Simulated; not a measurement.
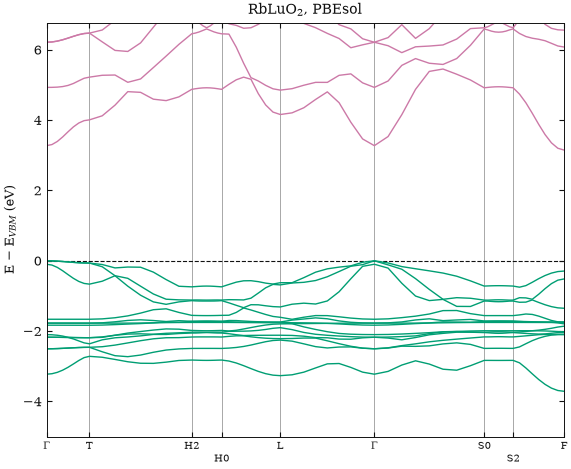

Band structure. Energies are counted from the top of the valence band. The path runs straight from each named point to the next.

What lattice type does the k path imply?

A rhombohedral lattice: the path Γ–T–H2–H0–L–Γ–S0–S2–F runs through the special points of its Brillouin zone.

System: RbLuO₂, space group R-3m, 4 atoms in the cell.

```yaml
crystal:
  lattice:
    - [1.70000, 0.98150, 6.38333]
    - [-1.70000, 0.98150, 6.38333]
    - [0.00000, -1.96299, 6.38333]
  atoms:
    - { symbol: Rb, position: [0.00000, 0.00000, 0.00000] }
    - { symbol: Lu, position: [0.50000, 0.50000, 0.50000] }
    - { symbol: O, position: [0.22300, 0.22300, 0.22300] }
    - { symbol: O, position: [0.77700, 0.77700, 0.77700] }
```

Method: DFT, PBEsol, all-electron PAW with datasets made for the crystal, scalar-relativistic, no spin polarisation, 10×10×10 k mesh, 380 eV cutoff, Fermi-Dirac smearing of 0.03 eV.

Metal, semiconductor or insulator, and what is the gap?

The material is gapped. The gap along this path is 3.15 eV and indirect, from the valence-band top at Γ to the conduction-band bottom at F; the smallest direct gap is 3.27 eV, at Γ.

How many bands meet at the valence-band top?

Two bands meet at the valence-band top at Γ: it is doubly degenerate (spin aside). The next level lies only 0.10 eV lower.

What are the direct gaps at Γ, S0 and T?

The direct gaps are 3.27 eV at Γ, 5.64 eV at S0 and 4.07 eV at T.

The atoms aren't at rest in this cell (largest force 0.5 eV/Å), so the relaxed material can differ. Spin-orbit coupling is left out, which matters for Lu.

The run behind this (4 atoms in its input) took 88 s of wall time on one thread of Arm Neoverse V1, with a peak memory of 1.1 GiB. The command was `dft run input.yaml --threads 1 --pin off --max-ram 4096MiB --backend cpu --events-out ev --progress --plain --runs-dir out`. The host was shared with other jobs. The program was a development build.
